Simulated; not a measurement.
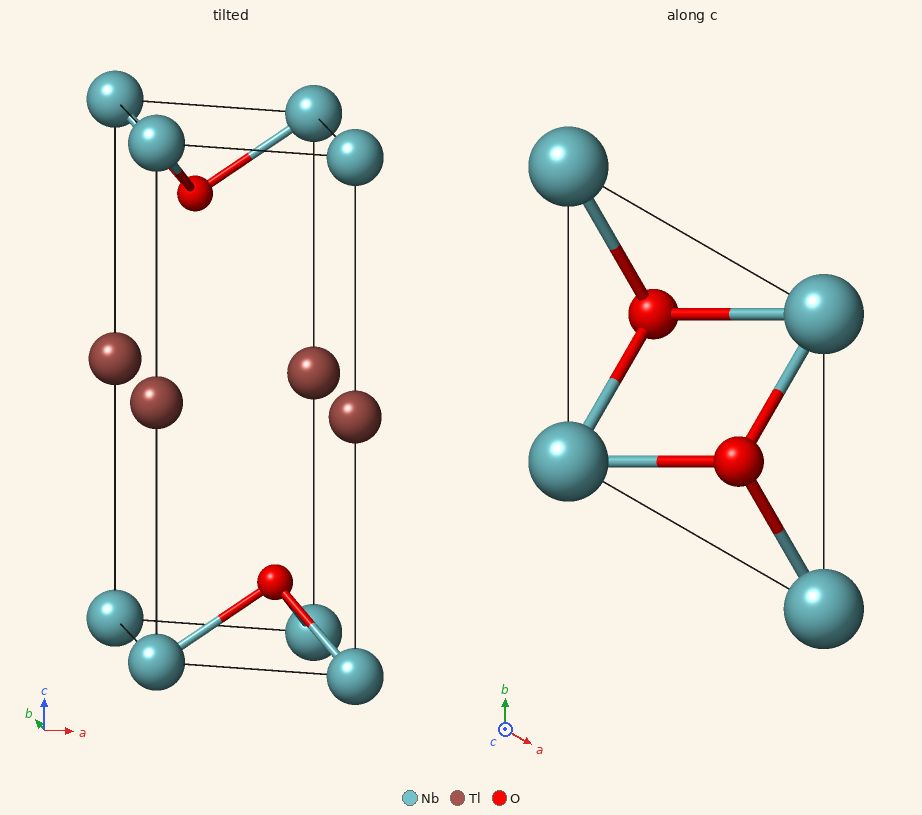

The image is a ball-and-stick drawing of a crystal, viewed slightly off an axis and along the c axis. The lines enclose the conventional unit cell; boundary atoms appear with their images. Cell: a = 3.10 Å, b = 3.10 Å, c = 7.87 Å, α = 90.00°, β = 90.00°, γ = 120.00°.

The structure was taken from a structure type filled with these elements by a generator (whether the compound takes this form wasn't checked). Earlier steps of the study, as a rule a relaxation of our own, may have changed the cell and positions, so they can lie some per cent off the listed ones. It was the input of a calculation with the program.

Explain the picture.

Answer. It has the composition NbTlO2. The symmetry is that of P-3m1 (No. 164), on a primitive hexagonal lattice. It has 4 atoms to the cell (1 Nb, 1 Tl, 2 O). About every Nb there are six O in an octahedral arrangement at about 2.1 Å. O is coordinated by three Nb in a trigonal pyramidal arrangement at about 2.1 Å. Not all metal-metal contacts are counted. The bonds build NbO2 layers parallel to (001); Tl atoms get no bond from the drawing's distance rule.

Method used: DFT PBE, scalar-relativistic, plane waves, PAW. It ran with wavefunction cutoff 420 eV, Brillouin-zone sampling on an 18×18×6 mesh, Gaussian smearing of 0.1 eV, no spin polarisation.

Classify it as metallic or gapped, with the value.

Answer. A metal: bands cross the Fermi level.

What are the atomic charges by Bader's partition?

Answer. Nb +2.19 e; Tl +0.29 e; O -1.24 e.

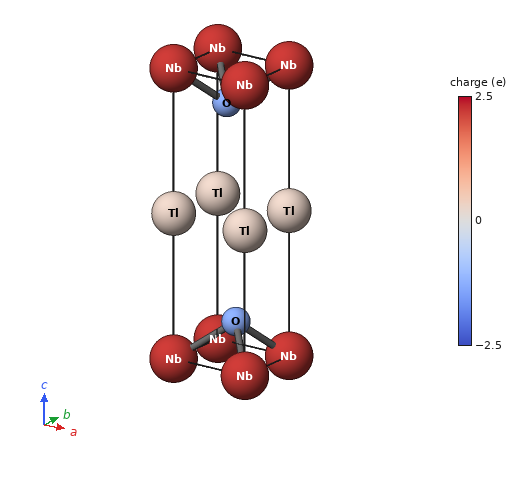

The atoms coloured by those charges. The run's cell of 4 atoms is drawn.

Is the structure relaxed at this level of theory?

Answer. Yes. All forces vanish to within 0.01 eV/Å. The pressure is 0.0 GPa, close to zero.

Cost: the PBE single point behind this (4 atoms in its input) needed 33 s of wall time on one thread of AMD EPYC 9R45 (Zen 5), with a peak memory of 0.76 GiB. Command: `dft run input.yaml --threads 1 --pin off --max-ram 2560MiB --backend cpu --events-out ev --progress --plain --runs-dir out`. The host was shared, and the program was a development build.
